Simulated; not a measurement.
Geometry relaxation, with input and output: C12N (part 1 of 2)

System: C12N (slab, 13 atoms in the cell).
Method: DFT PBE, scalar-relativistic, plane waves, PAW, PAW set soft_1, no spin polarisation.

The structure derives from a Materials Project entry. The input holds or restrains some coordinates. Figures and captions count atoms from 1; the log counts them from 0 in places.

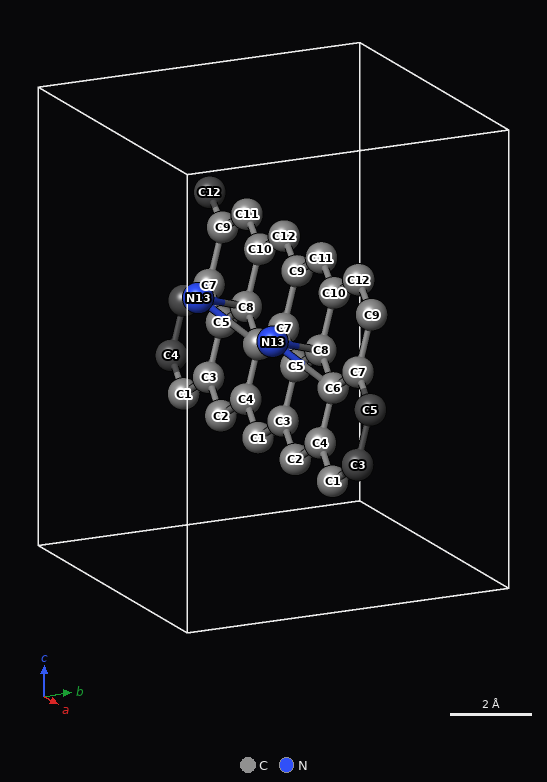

Figure 1. The input geometry (ball-and-stick view of the 2 repeat of the cell, with the vacuum cut short, seen slightly off an axis; neighbours outside the cell are drawn fainter; atoms are numbered from 1 in the order of the input).

Key numbers:

| quantity | value |
| --- | --- |
| outcome | converged under the restraints of the input |
| electrons treated | 53 |
| free energy | −3377.7499 eV |
| work function, top face | 5.93 eV |
| work function, bottom face | 6.33 eV |
| Fermi energy | −4.404 eV |
| gap on the k-point mesh | none (metallic) |
| final volume | 879.36 Å³ |
| work function (upper face) | 5.93 eV |
| largest force (length of the vector) at the end, held atoms and coordinates included | 4.565 eV/Å |
| hardware | 4 threads of Arm Neoverse V1, 24 GiB of memory available, shared host |
| wall time | 2 min (CPU time 7.9 min) |
| peak memory | 1.3 GiB |

Notes:

The cell holds an odd number of electrons but the run has no spin polarisation, so it comes out as a metal.

Input file:
```yaml
crystal:
  lattice:
    - [4.9326910638, 0.0, 0.0]
    - [-1.2331727659, 8.7858796652, 0.0]
    - [0.0, 0.0, 20.2907138818]
  atoms:
    - { symbol: C, position: [0.0197005045, 0.0788020181, 0.197134513] }
    - { symbol: C, position: [0.5197005045, 0.0788020181, 0.197134513] }
    - { symbol: C, position: [0.2746256306, 0.0985025226, 0.2311704222] }
    - { symbol: C, position: [0.7746256306, 0.0985025226, 0.2311704222] }
    - { symbol: C, position: [0.2844758829, 0.1379035317, 0.2992422405] }
    - { symbol: C, position: [0.7844758829, 0.1379035317, 0.2992422405] }
    - { symbol: C, position: [0.0392966979, 0.1571967124, 0.3324023561] }
    - { symbol: C, position: [0.5392966979, 0.1571967124, 0.3324023561] }
    - { symbol: C, position: [0.0496769462, 0.1987212371, 0.4035397332] }
    - { symbol: C, position: [0.5496769462, 0.1987212371, 0.4035397332] }
    - { symbol: C, position: [0.3040736101, 0.2163107364, 0.4332382751] }
    - { symbol: C, position: [0.8040736101, 0.2163107364, 0.4332382751] }
    - { symbol: "N", position: [0.6790736101, 0.9663107364, 0.3612841778] }
basis:
  ecutwfc: 420
kpoints:
  mp_grid: { grid: [6, 3, 1] }
hamiltonian:
  xc: pbe
  pseudopotentials: { kind: paw, paw: { folder: soft_1 } }
scf:
  occupations: { method: gaussian, width: 0.1 }
output:
  forces: true
  eigenvalues: true
relax:
  adjacent_minimum: "off"
  f_tol: 0.025
  max_steps: 16
  constraints:
    - { sites: [0, 1, 2, 3, 4, 5, 6, 7, 8, 9, 10, 11] }
    - { sites: [12], fix: xy }
efield:
  axis: 3
  dipole_correction: true
  ramp_width: 0.04
```

Launched with:
```bash
dft run input.yaml --threads 4 --pin off --max-ram 12288MiB --backend cpu --events-out ev --progress --plain --runs-dir out
```

Log:
```
Engine: dft, aarch64-unknown-linux-gnu
Pseudopotentials: kind: paw
Pseudopotential: C, paw, valence charge 4, recommended cutoff 420 eV (normal), [file]
Pseudopotential: N, paw, valence charge 5, recommended cutoff 420 eV (normal), [file]
Functional definition: PBE
  parameter kappa = 0.804
  parameter beta = 0.06672455060314922
  exchange = pbe_x(kappa = kappa, mu = beta*pi^2/3)
  correlation = pbe_c(beta = beta)
Crystal: 13 atoms, lattice volume = 879.360 Å³
Basis set: ecut = 420 eV, 17169 PW (Γ), exchange–correlation on 72×120×288 points (8 copies of the dense FFT grid, shifted against one another)
Bands: 40, of which v1, the nominal top of the filled ones, is band 27 counted from 1 (26 counted from 0)
Symmetry: 1 space group operations
Space group: P1 (ITA 1), of the structure as read, at distance tolerance 9.6e-5 Å
k-points: 10 of 18 (time reversal used)
Non-local potential: C, projectors of the file, l = 0: 2, l = 1: 2, l = 2: 1
Non-local potential: N, projectors of the file, l = 0: 2, l = 1: 2, l = 2: 1
PAW form: soft (Blöchl's): semilocal exchange-correlation on the pseudo side does not see the compensation charge
PAW one-centre angular grid: C, 110 points (default); XC on 64 Gauss nodes
PAW one-centre angular grid: N, 110 points (default); XC on 64 Gauss nodes
Initial density: superposition of atomic densities (neutral atoms: chi_scale 0, normalization atom)
Initial wavefunctions: pseudopotential atomic-orbital guess
Functional: x = pbe(κ = 0.804, μ = 0.2195149727645171), c = pbe(β = 0.06672455060314922)
SCF iter   1: F=—  HF=-3383.335394 eV  |F-HF|=—  |Δ(HF+E_count)|=         —  Δρ=6.00e-2  dr2=5.35e1  ethr=3.10e-3  p=0.000 e·Å  D=1.75e-7 V/Å  ΔV_dip=-0.00 eV  dr2_dipole=3.55e-1  V_vac-E_F(+/−)=8.26/8.26 eV  ⟨swp⟩=9.3  Hψ=2295  notcnv=0  defer=22
efield: sawtooth ramp at fractional position 0.7952 (placed from the atoms, in the widest stretch of the axis that holds none; the zero of the levels goes with the place), width 0.0400; the density the first Hamiltonian is built on has a dipole p = 0.000 e·Å; the dipole correction subtracts the counter field D = 1.75e-7 V/Å, which shifts the + side's vacuum level by -0.00 eV against the − side's; the planar-averaged density in the ramp window peaks in size at 5.0e-7 e/Å³
preconditioner: auto → LDOS  [insulator: Δε(μ)=0.182 eV  Ē_g=12.892 eV  σ=0.100 eV  W_gap=0.60  n_scr=84 (ndim 8)  ℏωp=8.9 eV  f_vac=0.767  D(μ)=6.57/eV (n_scr^D=16)  ε∞_Penn≈1.5  β→1.0]
SCF iter   2: F=—  HF=-3377.967514 eV  |F-HF|=—  |Δ(HF+E_count)|=    5.37e0  Δρ=4.66e-2  dr2=4.07e1  ethr=3.10e-3  p=-0.007 e·Å  D=-1.48e-3 V/Å  ΔV_dip=0.03 eV  dr2_dipole=2.17e0  V_vac-E_F(+/−)=6.85/6.82 eV  ⟨swp⟩=3.6  Hψ=1053  notcnv=0  defer=73
SCF iter   3: F=—  HF=-3376.043558 eV  |F-HF|=—  |Δ(HF+E_count)|=    1.92e0  Δρ=1.16e-2  dr2=2.49e0  ethr=3.10e-3  p=-0.029 e·Å  D=-6.00e-3 V/Å  ΔV_dip=0.12 eV  dr2_dipole=3.40e-1  V_vac-E_F(+/−)=6.83/6.71 eV  ⟨swp⟩=4.4  Hψ=847  notcnv=0  defer=45
SCF iter   4: F=—  HF=-3376.015403 eV  |F-HF|=—  |Δ(HF+E_count)|=   2.82e-2  Δρ=6.98e-3  dr2=9.39e-1  ethr=3.10e-3  p=0.028 e·Å  D=5.75e-3 V/Å  ΔV_dip=-0.12 eV  dr2_dipole=1.22e-1  V_vac-E_F(+/−)=6.48/6.59 eV  ⟨swp⟩=2.0  Hψ=497  notcnv=0  defer=63
SCF iter   5: F=—  HF=-3375.995554 eV  |F-HF|=—  |Δ(HF+E_count)|=   1.98e-2  Δρ=3.33e-3  dr2=2.36e-1  ethr=1.77e-3  p=0.033 e·Å  D=6.69e-3 V/Å  ΔV_dip=-0.14 eV  dr2_dipole=1.66e-2  V_vac-E_F(+/−)=6.35/6.48 eV  ⟨swp⟩=1.7  Hψ=334  notcnv=0  defer=73
SCF iter   6: F=—  HF=-3375.988316 eV  |F-HF|=—  |Δ(HF+E_count)|=   7.24e-3  Δρ=4.38e-3  dr2=3.37e-1  ethr=4.46e-4  p=0.039 e·Å  D=8.06e-3 V/Å  ΔV_dip=-0.16 eV  dr2_dipole=6.77e-4  V_vac-E_F(+/−)=6.18/6.34 eV  ⟨swp⟩=1.0  Hψ=327  notcnv=0  defer=73
SCF iter   7: F=—  HF=-3375.982315 eV  |F-HF|=—  |Δ(HF+E_count)|=   6.00e-3  Δρ=2.74e-3  dr2=1.37e-1  ethr=4.46e-4  p=0.041 e·Å  D=8.35e-3 V/Å  ΔV_dip=-0.17 eV  dr2_dipole=1.43e-3  V_vac-E_F(+/−)=6.15/6.32 eV  ⟨swp⟩=1.0  Hψ=327  notcnv=0  defer=73
SCF iter   8: F=—  HF=-3375.979684 eV  |F-HF|=—  |Δ(HF+E_count)|=   2.63e-3  Δρ=7.39e-4  dr2=6.97e-3  ethr=2.59e-4  p=0.044 e·Å  D=8.98e-3 V/Å  ΔV_dip=-0.18 eV  dr2_dipole=6.38e-4  V_vac-E_F(+/−)=6.12/6.31 eV  ⟨swp⟩=1.0  Hψ=327  notcnv=0  defer=73
SCF iter   9: F=—  HF=-3375.979584 eV  |F-HF|=—  |Δ(HF+E_count)|=   1.00e-4  Δρ=3.22e-4  dr2=1.91e-3  ethr=1.32e-5  p=0.045 e·Å  D=9.22e-3 V/Å  ΔV_dip=-0.19 eV  dr2_dipole=1.07e-4  V_vac-E_F(+/−)=6.11/6.30 eV  ⟨swp⟩=1.5  Hψ=392  notcnv=0  defer=73
SCF iter  10: F=—  HF=-3375.979606 eV  |F-HF|=—  |Δ(HF+E_count)|=   2.14e-5  Δρ=1.76e-4  dr2=4.68e-4  ethr=3.60e-6  p=0.045 e·Å  D=9.33e-3 V/Å  ΔV_dip=-0.19 eV  dr2_dipole=4.81e-6  V_vac-E_F(+/−)=6.11/6.30 eV  ⟨swp⟩=1.7  Hψ=350  notcnv=0  defer=73
SCF iter  11: F=—  HF=-3375.979615 eV  |F-HF|=—  |Δ(HF+E_count)|=   9.28e-6  Δρ=5.64e-5  dr2=4.28e-5  ethr=8.84e-7  p=0.046 e·Å  D=9.39e-3 V/Å  ΔV_dip=-0.19 eV  dr2_dipole=1.51e-6  V_vac-E_F(+/−)=6.11/6.30 eV  ⟨swp⟩=2.5  Hψ=486  notcnv=0  defer=73
SCF iter  12: F=-3375.979620 eV  HF=-3375.979619 eV  |F-HF|=9.58e-7  |Δ(HF+E_count)|=   3.82e-6  Δρ=2.00e-5  dr2=5.19e-6  ethr=2.95e-8  p=0.046 e·Å  D=9.40e-3 V/Å  ΔV_dip=-0.19 eV  dr2_dipole=8.05e-9  V_vac-E_F(+/−)=6.11/6.30 eV  ⟨swp⟩=26.8  Hψ=3403  notcnv=0
SCF 1 converged in 12 iterations: F = -3375.979620 eV  dr2 = 5.19e-6
  greatest PAW one-centre occupation: 0.855 electrons in one spin orbital (limit 2), on the N atom at site 12 (counted from 0), in its partial waves of l = 0
relax step   1: F+E_penalty+E_count = -3375.97961989 eV  Δ(F+E_penalty+E_count) = +0.000e0 eV  max|allowed force component| = 1.501e0 eV/Å  Δτ_max = 0.0000 Å  (12 SCF iters, dr2 threshold 1.56e-5 eV, accepted)
Initial density: handed on by an earlier stage of this run
Initial wavefunctions: those handed on with the density
SCF iter   1: F=—  HF=-3376.365312 eV  |F-HF|=—  |Δ(HF+E_count)|=         —  Δρ=1.40e-2  dr2=2.43e0  ethr=3.10e-3  p=0.046 e·Å  D=9.40e-3 V/Å  ΔV_dip=-0.19 eV  dr2_dipole=9.94e-2  V_vac-E_F(+/−)=6.15/6.35 eV  ⟨swp⟩=3.6  Hψ=1020  notcnv=0  defer=49
efield: sawtooth ramp at fractional position 0.7952 (handed on by an earlier solve), width 0.0400; the density the first Hamiltonian is built on has a dipole p = 0.046 e·Å; the dipole correction subtracts the counter field D = 9.40e-3 V/Å, which shifts the + side's vacuum level by -0.19 eV against the − side's; the planar-averaged density in the ramp window peaks in size at 1.8e-7 e/Å³
preconditioner: auto → LDOS  [metal: Δε(μ)=0.063 eV  Ē_g=12.087 eV  σ=0.100 eV  W_gap=0.32  n_scr=84 (ndim 8)  ℏωp=9.1 eV  f_vac=0.787  D(μ)=17.52/eV (n_scr^D=112)  β→1.0]
SCF iter   2: F=—  HF=-3376.265989 eV  |F-HF|=—  |Δ(HF+E_count)|=   9.93e-2  Δρ=5.12e-3  dr2=1.90e-1  ethr=3.10e-3  p=0.042 e·Å  D=8.74e-3 V/Å  ΔV_dip=-0.18 eV  dr2_dipole=3.85e-3  V_vac-E_F(+/−)=6.12/6.30 eV  ⟨swp⟩=1.1  Hψ=482  notcnv=0  defer=73
SCF iter   3: F=—  HF=-3376.287248 eV  |F-HF|=—  |Δ(HF+E_count)|=   2.13e-2  Δρ=2.58e-3  dr2=6.64e-2  ethr=3.58e-4  p=0.047 e·Å  D=9.67e-3 V/Å  ΔV_dip=-0.20 eV  dr2_dipole=5.02e-4  V_vac-E_F(+/−)=6.09/6.29 eV  ⟨swp⟩=2.8  Hψ=588  notcnv=0  defer=73
SCF iter   4: F=—  HF=-3376.289226 eV  |F-HF|=—  |Δ(HF+E_count)|=   1.98e-3  Δρ=7.98e-4  dr2=1.07e-2  ethr=1.25e-4  p=0.047 e·Å  D=9.57e-3 V/Å  ΔV_dip=-0.19 eV  dr2_dipole=3.87e-7  V_vac-E_F(+/−)=6.11/6.30 eV  ⟨swp⟩=1.1  Hψ=351  notcnv=0  defer=73
SCF iter   5: F=—  HF=-3376.290402 eV  |F-HF|=—  |Δ(HF+E_count)|=   1.18e-3  Δρ=2.67e-4  dr2=9.10e-4  ethr=2.01e-5  p=0.047 e·Å  D=9.71e-3 V/Å  ΔV_dip=-0.20 eV  dr2_dipole=1.21e-5  V_vac-E_F(+/−)=6.10/6.30 eV  ⟨swp⟩=1.0  Hψ=351  notcnv=0  defer=73
SCF iter   6: F=—  HF=-3376.290719 eV  |F-HF|=—  |Δ(HF+E_count)|=   3.18e-4  Δρ=1.57e-4  dr2=4.23e-4  ethr=1.72e-6  p=0.048 e·Å  D=9.81e-3 V/Å  ΔV_dip=-0.20 eV  dr2_dipole=1.62e-5  V_vac-E_F(+/−)=6.10/6.30 eV  ⟨swp⟩=1.0  Hψ=327  notcnv=0  defer=73
SCF iter   7: F=—  HF=-3376.290748 eV  |F-HF|=—  |Δ(HF+E_count)|=   2.90e-5  Δρ=8.65e-5  dr2=1.23e-4  ethr=7.97e-7  p=0.048 e·Å  D=9.90e-3 V/Å  ΔV_dip=-0.20 eV  dr2_dipole=1.13e-6  V_vac-E_F(+/−)=6.10/6.30 eV  ⟨swp⟩=1.2  Hψ=364  notcnv=0  defer=73
SCF iter   8: F=-3376.290739 eV  HF=-3376.290751 eV  |F-HF|=1.22e-5  |Δ(HF+E_count)|=   2.43e-6  Δρ=3.78e-5  dr2=2.39e-5  ethr=1.89e-7  p=0.048 e·Å  D=9.94e-3 V/Å  ΔV_dip=-0.20 eV  dr2_dipole=6.87e-7  V_vac-E_F(+/−)=6.10/6.30 eV  ⟨swp⟩=14.0  Hψ=2329  notcnv=0
SCF 2 converged in 8 iterations: F = -3376.290739 eV  dr2 = 2.39e-5
  greatest PAW one-centre occupation: 0.853 electrons in one spin orbital (limit 2), on the N atom at site 12 (counted from 0), in its partial waves of l = 0
relax step   2: F+E_penalty+E_count = -3376.29073875 eV  Δ(F+E_penalty+E_count) = -3.111e-1 eV  max|allowed force component| = 1.606e0 eV/Å  Δτ_max = 0.1950 Å  (8 SCF iters, dr2 threshold 1.00e-4 eV, accepted)
[... from here on the SCF iterations and repeated set-up lines of each step are left out, up to the last step ...]
SCF 3 converged in 7 iterations: F = -3376.575586 eV  dr2 = 5.95e-5
relax step   3: F+E_penalty+E_count = -3376.57558647 eV  Δ(F+E_penalty+E_count) = -2.848e-1 eV  max|allowed force component| = 1.253e0 eV/Å  Δτ_max = 0.1950 Å  (7 SCF iters, dr2 threshold 1.00e-4 eV, accepted)
SCF 4 converged in 6 iterations: F = -3376.764756 eV  dr2 = 4.44e-5
relax step   4: F+E_penalty+E_count = -3376.76475590 eV  Δ(F+E_penalty+E_count) = -1.892e-1 eV  max|allowed force component| = 6.775e-1 eV/Å  Δτ_max = 0.1950 Å  (6 SCF iters, dr2 threshold 1.00e-4 eV, accepted)
SCF 5 converged in 6 iterations: F = -3376.847092 eV  dr2 = 3.89e-6
relax step   5: F+E_penalty+E_count = -3376.84709206 eV  Δ(F+E_penalty+E_count) = -8.234e-2 eV  max|allowed force component| = 1.922e-1 eV/Å  Δτ_max = 0.2000 Å  (6 SCF iters, dr2 threshold 1.00e-4 eV, accepted)
SCF 6 converged in 7 iterations: F = -3376.862829 eV  dr2 = 2.08e-6
relax step   6: F+E_penalty+E_count = -3376.86282856 eV  Δ(F+E_penalty+E_count) = -1.574e-2 eV  max|allowed force component| = 1.212e-1 eV/Å  Δτ_max = 0.1151 Å  (7 SCF iters, dr2 threshold 2.98e-6 eV, accepted)
SCF 7 converged in 9 iterations: F = -3376.900389 eV  dr2 = 4.04e-7
relax step   7: F+E_penalty+E_count = -3376.90038901 eV  Δ(F+E_penalty+E_count) = -3.756e-2 eV  max|allowed force component| = 4.903e-1 eV/Å  Δτ_max = 0.1468 Å  (9 SCF iters, dr2 threshold 1.18e-6 eV, accepted)
SCF 8 converged in 6 iterations: F = -3377.092006 eV  dr2 = 3.18e-5
relax step   8: F+E_penalty+E_count = -3377.09200639 eV  Δ(F+E_penalty+E_count) = -1.916e-1 eV  max|allowed force component| = 1.437e0 eV/Å  Δτ_max = 0.1950 Å  (6 SCF iters, dr2 threshold 9.55e-5 eV, accepted)
SCF 9 converged in 7 iterations: F = -3377.408996 eV  dr2 = 2.27e-5
relax step   9: F+E_penalty+E_count = -3377.40899608 eV  Δ(F+E_penalty+E_count) = -3.170e-1 eV  max|allowed force component| = 1.663e0 eV/Å  Δτ_max = 0.1950 Å  (7 SCF iters, dr2 threshold 1.00e-4 eV, accepted)
SCF 10 converged in 6 iterations: F = -3377.681403 eV  dr2 = 4.81e-5
relax step  10: F+E_penalty+E_count = -3377.68140262 eV  Δ(F+E_penalty+E_count) = -2.724e-1 eV  max|allowed force component| = 9.748e-1 eV/Å  Δτ_max = 0.1950 Å  (6 SCF iters, dr2 threshold 1.00e-4 eV, accepted)
SCF 11 converged in 5 iterations: F = -3377.749728 eV  dr2 = 2.77e-5
relax step  11: F+E_penalty+E_count = -3377.74972806 eV  Δ(F+E_penalty+E_count) = -6.833e-2 eV  max|allowed force component| = 5.403e-2 eV/Å  Δτ_max = 0.1381 Å  (5 SCF iters, dr2 threshold 1.00e-4 eV, accepted)
SCF 12 converged in 8 iterations: F = -3377.749746 eV  dr2 = 5.59e-10
relax step  12: F+E_penalty+E_count = -3377.74974581 eV  Δ(F+E_penalty+E_count) = -1.775e-5 eV  max|allowed force component| = 5.446e-2 eV/Å  Δτ_max = 0.0000 Å  (8 SCF iters, accepted)
SCF iter   1: F=—  HF=-3377.749928 eV  |F-HF|=—  |Δ(HF+E_count)|=         —  Δρ=2.08e-4  dr2=2.79e-4  ethr=5.32e-6  p=0.094 e·Å  D=1.94e-2 V/Å  ΔV_dip=-0.39 eV  dr2_dipole=1.83e-5  V_vac-E_F(+/−)=5.93/6.33 eV  ⟨swp⟩=2.0  Hψ=823  notcnv=0  defer=5
efield: sawtooth ramp at fractional position 0.7952 (handed on by an earlier solve), width 0.0400; the density the first Hamiltonian is built on has a dipole p = 0.094 e·Å; the dipole correction subtracts the counter field D = 1.94e-2 V/Å, which shifts the + side's vacuum level by -0.39 eV against the − side's; the planar-averaged density in the ramp window peaks in size at 4.6e-7 e/Å³
preconditioner: auto → LDOS  [metal: Δε(μ)=0.058 eV  Ē_g=12.096 eV  σ=0.100 eV  W_gap=0.32  n_scr=84 (ndim 8)  ℏωp=8.9 eV  f_vac=0.793  D(μ)=9.46/eV (n_scr^D=30)  β→1.0]
SCF iter   2: F=—  HF=-3377.749879 eV  |F-HF|=—  |Δ(HF+E_count)|=   4.89e-5  Δρ=1.13e-4  dr2=1.57e-4  ethr=5.26e-7  p=0.094 e·Å  D=1.94e-2 V/Å  ΔV_dip=-0.39 eV  dr2_dipole=1.17e-5  V_vac-E_F(+/−)=5.93/6.33 eV  ⟨swp⟩=2.0  Hψ=734  notcnv=0  defer=8
SCF iter   3: F=—  HF=-3377.749887 eV  |F-HF|=—  |Δ(HF+E_count)|=   8.18e-6  Δρ=1.77e-5  dr2=4.20e-6  ethr=2.97e-7  p=0.094 e·Å  D=1.94e-2 V/Å  ΔV_dip=-0.39 eV  dr2_dipole=3.94e-7  V_vac-E_F(+/−)=5.93/6.33 eV  ⟨swp⟩=2.0  Hψ=401  notcnv=0  defer=8
SCF iter   4: F=—  HF=-3377.749910 eV  |F-HF|=—  |Δ(HF+E_count)|=   2.32e-5  Δρ=8.35e-6  dr2=1.07e-6  ethr=7.93e-9  p=0.094 e·Å  D=1.94e-2 V/Å  ΔV_dip=-0.39 eV  dr2_dipole=6.61e-8  V_vac-E_F(+/−)=5.93/6.33 eV  ⟨swp⟩=2.4  Hψ=580  notcnv=0  defer=8
SCF iter   5: F=—  HF=-3377.749910 eV  |F-HF|=—  |Δ(HF+E_count)|=   2.37e-7  Δρ=4.11e-6  dr2=2.18e-7  ethr=2.03e-9  p=0.094 e·Å  D=1.94e-2 V/Å  ΔV_dip=-0.39 eV  dr2_dipole=9.00e-9  V_vac-E_F(+/−)=5.93/6.33 eV  ⟨swp⟩=1.0  Hψ=323  notcnv=0  defer=8
SCF iter   6: F=-3377.749911 eV  HF=-3377.749911 eV  |F-HF|=5.84e-8  |Δ(HF+E_count)|=   5.47e-7  Δρ=2.16e-6  dr2=8.24e-8  ethr=1.89e-10  p=0.094 e·Å  D=1.94e-2 V/Å  ΔV_dip=-0.39 eV  dr2_dipole=6.18e-9  V_vac-E_F(+/−)=5.93/6.33 eV  ⟨swp⟩=10.5  Hψ=1844  notcnv=0
SCF 13 converged in 6 iterations: F = -3377.749911 eV  dr2 = 8.24e-8
relax step  13: F+E_penalty+E_count = -3377.74991102 eV  Δ(F+E_penalty+E_count) = -1.652e-4 eV  max|allowed force component| = 7.656e-3 eV/Å  Δτ_max = 0.0071 Å  (6 SCF iters, accepted)
```

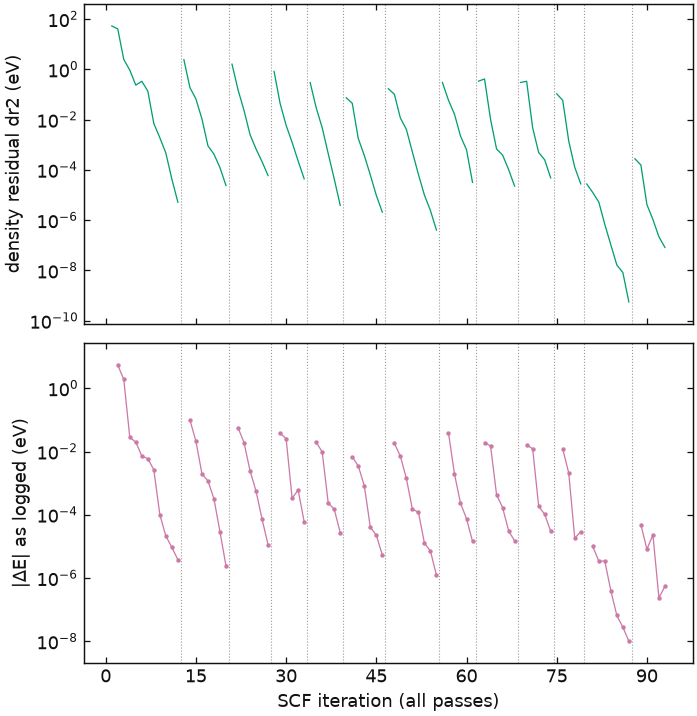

Figure 2. Convergence of the self-consistent field: density residual dr2 and size of the energy change against the SCF iteration. The dotted lines part the SCF passes of the relaxation: geometry steps, rejected trials and re-solves on a re-selected basis. The 13 passes take 5 to 12 iterations each, 93 in all.
